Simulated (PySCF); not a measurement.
# PBE0/cc-pVTZ run of CS (carbon monosulfide)

Aim: the vertical singlet–triplet gap of CS (carbon monosulfide) at PBE0/cc-pVTZ, from 2 runs. Input form: a Python script.

The calculation is run with PySCF 2.14.0.

5 further runs of the same task are left out: 5 set aside as unsound or not needed.

**The experiment to reproduce.**

NIST CCCBDB quotes, for the gas: dipole moment 1.98 D.

How close the calculation comes is told below.

## 1. The structure to begin with

CS has 2 atoms, charge 0, and is taken as a singlet. As SMILES, `[C-]#[S+]`. Geometry: the measured bond length.

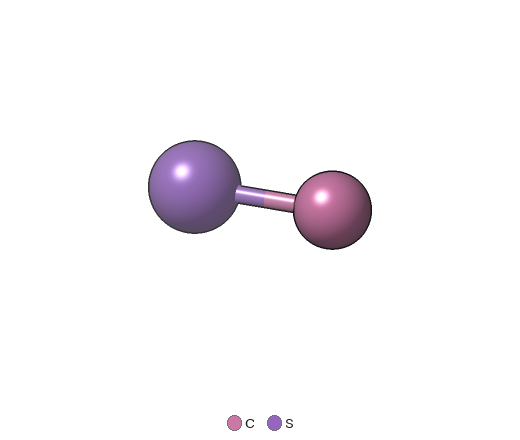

The structure, seen from a chosen angle (carbon pink, sulfur purple).

## 2. A single-point energy at PBE0/cc-pVTZ

The input, job.py:

```python
from pyscf import gto, dft

mol = gto.M(
    atom='C 0.000000 0.000000 0.000000; S 0.000000 0.000000 1.534941',
    spin=0,
    basis='cc-pvtz',
    verbose=4,
    max_memory=1860,
)

mf = dft.RKS(mol)
mf.xc = 'pbe0'
mf.conv_tol = 1e-10
mf.grids.level = 5
mf.kernel()
if not mf.converged:
    mf = mf.newton().run(mf.mo_coeff, mf.mo_occ)

etot = mf.e_tot
print(f'total energy: {etot:.8f} hartree')
```

Run with:

```bash
$ OMP_NUM_THREADS=1 python job.py
```

The program printed:

```text
PySCF version 2.14.0

[INPUT] num. atoms = 2
[INPUT] num. electrons = 22
[INPUT] charge = 0
[INPUT] spin (= nelec alpha-beta = 2S) = 0
[INPUT] symmetry False subgroup None
[INPUT] Mole.unit = angstrom
[INPUT] Symbol           X                Y                Z      unit          X                Y                Z       unit  Magmom
[INPUT]  1 C      0.000000000000   0.000000000000   0.000000000000 AA    0.000000000000   0.000000000000   0.000000000000 Bohr   0.0
[INPUT]  2 S      0.000000000000   0.000000000000   1.534941000000 AA    0.000000000000   0.000000000000   2.900618107366 Bohr   0.0

nuclear repulsion = 33.0963940948349
number of shells = 18
number of NR pGTOs = 101
number of NR cGTOs = 64
basis = cc-pvtz
ecp = {}

******** <class 'pyscf.dft.rks.RKS'> ********
method = RKS
initial guess = minao
damping factor = 0
level_shift factor = 0
DIIS = <class 'pyscf.scf.diis.CDIIS'>
diis_start_cycle = 1
diis_space = 8
diis_damp = 0
SCF conv_tol = 1e-10
SCF conv_tol_grad = None
SCF max_cycles = 50
direct_scf = True
direct_scf_tol = 1e-13
XC library pyscf.dft.libxc version 7.0.0
    S. Lehtola, C. Steigemann, M. J.T. Oliveira, and M. A.L. Marques.,  SoftwareX 7, 1–5 (2018)
XC functionals = pbe0
radial grids:
    Treutler-Ahlrichs [JCP 102, 346 (1995); DOI:10.1063/1.469408] (M4) radial grids

becke partition: Becke, JCP 88, 2547 (1988); DOI:10.1063/1.454033
pruning grids: <function nwchem_prune>
grids dens level: 5
symmetrized grids: False
atomic radii adjust function: <function treutler_atomic_radii_adjust>
small_rho_cutoff = 0
Set gradient conv threshold to 1e-05
Initial guess from minao.
tot grids = 86032
init E= -436.158347530665
  HOMO = -0.303822425452605  LUMO = -0.108310755352068  gap/eV = 5.32014
cycle= 1 E= -436.047350633991  delta_E= 0.111  |g|= 0.109  |ddm|= 1.37
  HOMO = -0.323384391125614  LUMO = -0.0832576153280448  gap/eV = 6.53418
cycle= 2 E= -436.04931558511  delta_E= -0.00196  |g|= 0.0357  |ddm|= 0.0942
  HOMO = -0.325126923142268  LUMO = -0.0839261282021539  gap/eV = 6.56341
cycle= 3 E= -436.049612966289  delta_E= -0.000297  |g|= 0.011  |ddm|= 0.0284
  HOMO = -0.325341021532465  LUMO = -0.0830396308818697  gap/eV = 6.59336
cycle= 4 E= -436.049633690647  delta_E= -2.07e-05  |g|= 0.00574  |ddm|= 0.0103
  HOMO = -0.324842224446359  LUMO = -0.0828232599929356  gap/eV = 6.58567
cycle= 5 E= -436.049641455842  delta_E= -7.77e-06  |g|= 0.00263  |ddm|= 0.00485
  HOMO = -0.32521564004625  LUMO = -0.0830823376524492  gap/eV = 6.58878
cycle= 6 E= -436.049643460744  delta_E= -2e-06  |g|= 0.000146  |ddm|= 0.00177
  HOMO = -0.325165927239101  LUMO = -0.0830438279682413  gap/eV = 6.58848
cycle= 7 E= -436.049643466927  delta_E= -6.18e-09  |g|= 4.25e-05  |ddm|= 0.000169
  HOMO = -0.325173273137552  LUMO = -0.0830475791281527  gap/eV = 6.58858
cycle= 8 E= -436.049643467486  delta_E= -5.59e-10  |g|= 2.21e-06  |ddm|= 3.97e-05
  HOMO = -0.325173730822475  LUMO = -0.0830480053963432  gap/eV = 6.58858
cycle= 9 E= -436.049643467487  delta_E= -1.71e-12  |g|= 5.17e-07  |ddm|= 2.55e-06
  HOMO = -0.325173792570337  LUMO = -0.0830479738994137  gap/eV = 6.58858
Extra cycle  E= -436.049643467487  delta_E= 4.55e-13  |g|= 1.21e-06  |ddm|= 1.1e-06
converged SCF energy = -436.049643467487
total energy: -436.04964347 hartree
```

It took 4.2 s on 1 thread of Arm Neoverse V1, shared host; peak memory 0.3 GiB.

## 3. The triplet at the same level

The input, job.py:

```python
from pyscf import gto, dft

mol = gto.M(
    atom='C 0.000000 0.000000 0.000000; S 0.000000 0.000000 1.534941',
    basis='cc-pvtz',
    verbose=4,
    max_memory=1860,
    charge=0,
    spin=2,
)

mf = dft.UKS(mol, xc='pbe0')
mf.grids.level = 5
mf.conv_tol = 1e-10
mf.kernel()
if not mf.converged:
    mf = mf.newton().run(mf.mo_coeff, mf.mo_occ)

e_final = mf.e_tot
print('Final energy', e_final)
```

Run with:

```bash
$ OMP_NUM_THREADS=1 python job.py
```

The program printed:

```text
PySCF version 2.14.0

[INPUT] num. atoms = 2
[INPUT] num. electrons = 22
[INPUT] charge = 0
[INPUT] spin (= nelec alpha-beta = 2S) = 2
[INPUT] symmetry False subgroup None
[INPUT] Mole.unit = angstrom
[INPUT] Symbol           X                Y                Z      unit          X                Y                Z       unit  Magmom
[INPUT]  1 C      0.000000000000   0.000000000000   0.000000000000 AA    0.000000000000   0.000000000000   0.000000000000 Bohr   0.0
[INPUT]  2 S      0.000000000000   0.000000000000   1.534941000000 AA    0.000000000000   0.000000000000   2.900618107366 Bohr   0.0

nuclear repulsion = 33.0963940948349
number of shells = 18
number of NR pGTOs = 101
number of NR cGTOs = 64
basis = cc-pvtz
ecp = {}

[... 31 lines left out ...]
[... the frontier-level lines of each cycle are left out ...]
[... 3 lines left out ...]
[... 5 lines left out ...]
[... 5 lines left out ...]
[... 42 lines left out ...]
converged SCF energy = -435.932708194548  <S^2> = 2.0363504  2S+1 = 3.0241365
Final energy -435.9327081945478
```

Run time: 8.4 s. Hardware: 1 thread of Arm Neoverse V1, shared host; peak memory 0.31 GiB.

## 4. Outcome

At PBE0/cc-pVTZ:

```
                                        quantity          value
                           singlet: total energy  -436.04964 Eh
                          singlet: dipole moment         1.86 D
                            singlet: HOMO energy       -8.85 eV
                            singlet: LUMO energy       -2.26 eV
                          singlet: HOMO–LUMO gap        6.59 eV
                           triplet: total energy  -435.93271 Eh
                          triplet: dipole moment         0.09 D
     triplet: HOMO energy (highest over α and β)       -5.34 eV
      triplet: LUMO energy (lowest over α and β)       -5.00 eV
                                   triplet: ⟨S²⟩          2.036
vertical energy of the triplet above the singlet       3.182 eV
```

**Reading.** At this shape the triplet lies 3.18 eV (307 kJ/mol) above the singlet. At PBE0/cc-pVTZ: Experiment gives 1.98 D for the dipole moment (NIST CCCBDB), so the computed value is 0.12 D (6 %) too low.
